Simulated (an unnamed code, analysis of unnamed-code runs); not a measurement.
# Local vibrational mode of the Li vacancy with H in LiTaO3 (PBE), part 2 of 2

Subject: Li vacancy with H in LiTaO3. Wanted: its local vibrational mode, in one set-up (PBE, 80-site cell, PBE lattice, 420 eV, k: the single point 1/4 1/4 1/4). The model is a cell of 80 host atoms with 1 Li taken out and 1 H put in. The frequencies come from force constants among the defect atom and its neighbours, with the masses of the isotopes named. A local or semilocal functional is the cheapest first rung.

unnamed code; PBE, 80-site cell, PBE lattice, 420 eV, k: the single point 1/4 1/4 1/4.

So far: Starting point; Relaxation, charge 0.

### 2. Relaxation, charge 0 (continued)

Level of this step: plane-wave PAW DFT, PBE; relaxation of all atoms of a defect supercell (unnamed code).

The steps of the relaxation:

| step | energy less that of the first step (eV) | largest force component (eV/Å) |
| --- | --- | --- |
| 1 | 0.0000 | 2.4925 |
| 2 | -0.7279 | 0.9327 |
| 3 | -0.8255 | 0.6066 |
| 4 | -0.8794 | 0.3035 |
| 5 | -0.9028 | 0.1186 |
| 6 | -0.8984 | 0.1174 |
| 7 | -0.9123 | 0.0620 |
| 8 | -0.9129 | 0.0393 |
| 9 | -0.9132 | 0.0151 |
| 10 | -0.9134 | 0.0092 |

Relaxation step 6 was tried and not accepted.

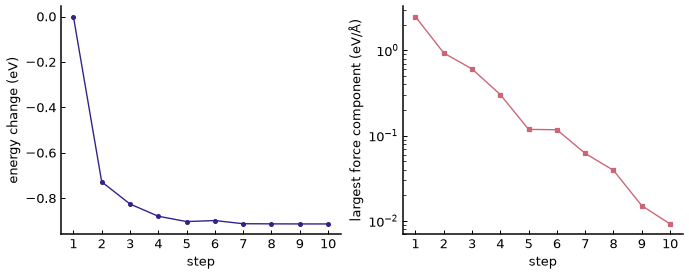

Energy and largest force along the relaxation.

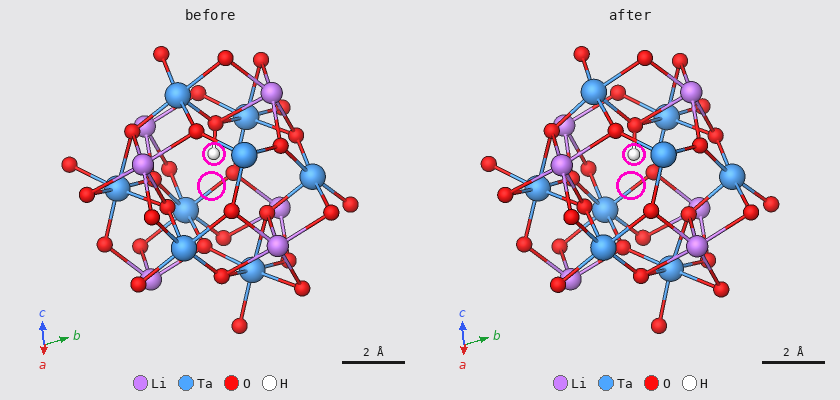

Before and after: the atoms that start within 5 Å of the centre. H80, which moves most, is ringed if it is among them. A ring with no atom in it marks the empty centre.

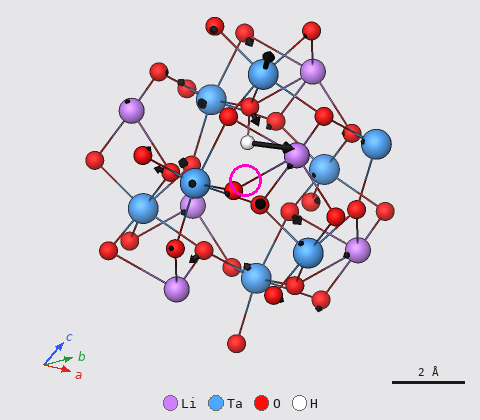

Displacements in the relaxation from the typed sites near the centre, exaggerated; the longest in the cell stands for 0.28 Å. A ring marks the centre wherever it is empty.

The atoms that moved most (Å, from the sites as typed, ahead of the random displacement):

| atom | dx | dy | dz | length |
| --- | --- | --- | --- | --- |
| H80 | 0.096 | 0.065 | 0.254 | 0.279 |
| Ta13 | 0.078 | -0.131 | 0.086 | 0.175 |
| Li62 | -0.013 | 0.002 | 0.116 | 0.117 |
| Li1 | -0.017 | -0.100 | 0.009 | 0.102 |
| O37 | 0.048 | 0.070 | 0.018 | 0.087 |
| O65 | -0.026 | 0.080 | 0.019 | 0.087 |
| O56 | 0.072 | -0.038 | 0.023 | 0.084 |
| Ta34 | -0.045 | 0.027 | -0.055 | 0.076 |

Neighbours of the ideal centre at the end:

| atom | distance (Å) |
| --- | --- |
| H80 | 1.071 |
| O37 | 1.985 |
| O56 | 2.137 |
| O65 | 2.145 |
| O60 | 2.383 |
| O68 | 2.392 |
| O39 | 2.400 |
| Ta64 | 3.040 |
| Ta3 | 3.048 |
| Ta54 | 3.052 |

Neighbours of the added atoms: H80: O37 0.98, O56 2.57, Ta13 2.63 Å.

This step gave:

- free energy: -189334.9176 eV

The relaxation ends 11 meV an atom lower than the displaced start, with a largest force component of 0.0092 eV/Å.

### 3. Local vibrational modes

A local mode lives on the defect and the atoms next to it, so only the sites listed in the input are displaced, which costs far fewer SCF runs than the whole cell would.

This step: plane-wave PAW DFT, PBE; finite-displacement force constants among the atoms nearest to a defect, the others at rest.

Contents of modes/input.yaml:

```yaml
crystal:
  lattice:
    - [5.1915499, 2.9973427, 9.28150886]
    - [-5.1915499, 2.9973427, 9.28150886]
    - [0.0, -5.99468549, 9.28150882]
  atoms:
    - { symbol: Li, position: [0.351899612, 0.355030547, 0.37020408] }
    - { symbol: Li, position: [0.113451499, 0.106393578, 0.104122734] }
    - { symbol: Ta, position: [0.499814315, 0.500018477, 0.500623154] }
[... 30 atom lines left out ...]
    - { symbol: Ta, position: [0.244961476, 0.753549836, 0.744854193] }
[... 2 atom lines left out ...]
    - { symbol: O, position: [0.449683546, 0.636425381, 0.811625689] }
[... 1 atom line left out ...]
    - { symbol: O, position: [0.379474084, 0.6929763, 0.567364954] }
[... 14 atom lines left out ...]
    - { symbol: Ta, position: [0.746385838, 0.253663018, 0.747353778] }
[... 1 atom line left out ...]
    - { symbol: O, position: [0.824373764, 0.432286191, 0.641644] }
[... 3 atom lines left out ...]
    - { symbol: O, position: [0.565408155, 0.382417261, 0.692603859] }
[... 3 atom lines left out ...]
    - { symbol: Ta, position: [0.746820566, 0.745972171, 0.255081507] }
    - { symbol: O, position: [0.639230632, 0.826368078, 0.432249692] }
[... 1 atom line left out ...]
    - { symbol: O, position: [0.939466571, 0.635871168, 0.319603772] }
    - { symbol: O, position: [0.69153146, 0.565610605, 0.381739488] }
[... 11 atom lines left out ...]
    - { symbol: H, position: [0.544434535, 0.627001052, 0.718883925] }
basis:
  ecutwfc: 420
  xc_grid: 2
hamiltonian:
  xc: pbe
kpoints:
  mp_grid: { grid: [1, 1, 1], shift: [0.25, 0.25, 0.25] }
scf:
  occupations: { method: fermi_dirac, width: 0.01 }
  max_iter: 120
output: {}
checkpoint:
  read: "../relax.run"
phonons:
  supercell: [1, 1, 1]
  displaced_sites: [12, 36, 55, 64, 79]
```

On the command line:

```sh
> dft run input.yaml --threads 2 --pin off --max-ram 3768MiB --backend cpu --events-out ev --progress --plain --runs-dir out
```

Numbers of over 12 decimals in the logs are rounded to 6 here.

Output:

```text
[...]
Crystal: 80 atoms, lattice volume = 866.569 Å³
Basis set: ecut = 420 eV, 16993 PW (Γ), exchange–correlation on 150×150×150 points (8 copies of the dense FFT grid, shifted against one another)
Bands: 351, of which v1, the nominal top of the filled ones, is band 271 counted from 1 (270 counted from 0)
Symmetry: 1 space group operations
k-points: 1
[...]
Stability of the state it starts from, as read at its close in the unpolarized treatment: not read negative (Ritz values of 1 − χ₀K, real part plus size of imaginary part, from 1.1 to 1.3, by its mixing steps under no symmetry)
[...]
iter 1 solved again at ethr=1.49e-12 eV; its pass at ethr=3.10e-3 eV (dr2=8.09e-9 eV) is discarded
[...]
SCF iter   4: F=-189334.917632 eV  HF=-189334.917632 eV  |F-HF|=1.46e-10  |Δ(HF+E_count)|=   1.57e-9  Δρ=7.16e-8  dr2=5.85e-11  ethr=1.00e-12  ⟨swp⟩=3.0  Hψ=1276  notcnv=0
[...]
symmetry images taken by strict's conditions (phonons.symmetry_images: auto; settled by no image being taken that strict refuses)
  force constants formed among 5 of 80 sites (Ta 12, O 36, O 55, O 64, H 79); the other 75 at rest. The modes move the named sites alone.
  the frequencies, the zero-point energy and the sums are of the block with the acoustic sum rule laid on its rows. Row sums over every site: 1.5e-4 eV/Å² at the most
  transpose residual: 4.9e-4 eV/Å²
  largest component of a force at the reference: 9.2e-3 eV/Å on a named site, 7.6e-3 eV/Å on a site at rest
  frequencies among the named sites at Γ of the cell (cm⁻¹): 189.50 208.26 219.51 244.48 294.80 299.93 339.47 357.15 361.49 490.47 505.81 698.43 702.61 952.13 3588.57
  unstable modes among the named sites: 0
  frequencies as built, with no sum rule (cm⁻¹): 189.50 208.26 219.51 244.47 294.81 299.93 339.47 357.15 361.49 490.47 505.79 698.43 702.61 952.10 3588.57
  zero-point energy: 0.585987 eV/cell   skipped modes (ω ≤ 0): 0
  not written: the harmonic force-constant file, the file of eigenvectors (these modes' are written with the force constants), the density of states and the dispersion, which are of every site
[key lines of the parts left out:]
SCF converged after 4 iterations
Free energy (F): -189334.917632 eV
Fermi energy:    9.279269 eV
```

It took 16 min on 2 threads of Arm Neoverse V2, shared host; peak memory 1.9 GiB.

Numbers from this step:

| Quantity | Value |
| --- | --- |
| free energy | -189334.9176 eV |

The modes with the largest weight on the probed atoms (the light atom of a pair), for the masses of each isotope. Modes of the displaced atoms (local only where they lie over the host's phonons):

| isotopes | mode (cm⁻¹) | share of the defect atoms |
| --- | --- | --- |
| H | 3589 | 0.942 |
| H | 952.2 | 0.923 |
| H | 505.9 | 0.852 |
| D | 2612 | 0.889 |
| D | 711.3 | 0.586 |
| D | 391 | 0.57 |

### 4. What came out

```
distance from the defect atom to its nearest neighbour : 0.978 Å
O-H stretch, 1H                                        : 3589 cm⁻¹
time of the whole chain                                : 22 min on 2 threads
```

In words: O-H stretch, 1H: computed 3589 cm⁻¹, measured 3475 cm⁻¹; 114 cm⁻¹ (3 %) above the measurement. The computed value is harmonic, while the measured line is the anharmonic fundamental, which for X–H stretches usually lies a few per cent lower. Only the named neighbours move, so modes near the host's band are approximate.

[Logs are printed without paths, hosts, clocks, repeated set-up lines and the standing remarks that a program may print on its own settings, such as how far it seeks lower states.]

[Hosts, paths, dates, database ids (printed as entryN), source tags and the programs' standing remarks are cut or masked in the printed files.]

[For some hosts the program warned that the k-mesh of the response run may be too coarse for force constants and the static dielectric constant; such warnings are not shown here.]
